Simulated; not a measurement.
# How BeTe expands on heating

BeTe (space group F4̄3m, No. 216); a = 5.581 Å. Computed with PBE+D3(BJ) phonons from the program in the quasi-harmonic approximation.

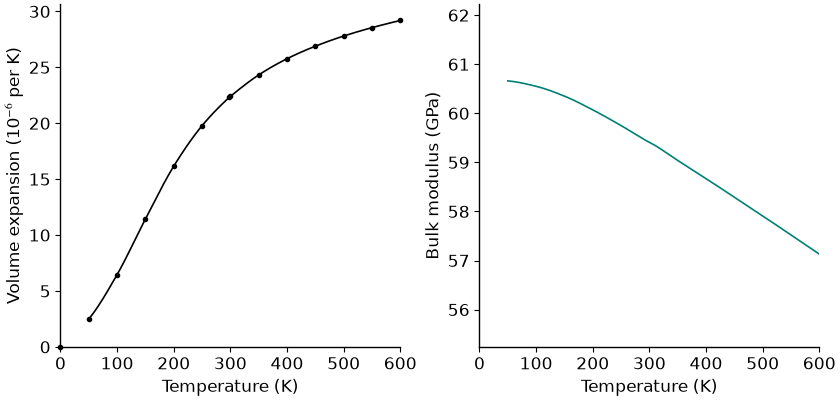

At 300 K the volume grows by 22.4 × 10⁻⁶ per kelvin, which is 7.5 × 10⁻⁶ for a length. The bulk modulus falls from 61 GPa near 0 K to 57 GPa at 600 K. These are quasi-harmonic values: phonons at several volumes, no other anharmonic effects.

The run (DFPT phonons and thermal expansion, PBE+D3(BJ), BeTe, 2 atoms, k-mesh 8×8×8, cutoff 487.2 eV, q-mesh 4×4×4) took 6.1 min on 4 threads of Arm Neoverse V2, shared host.
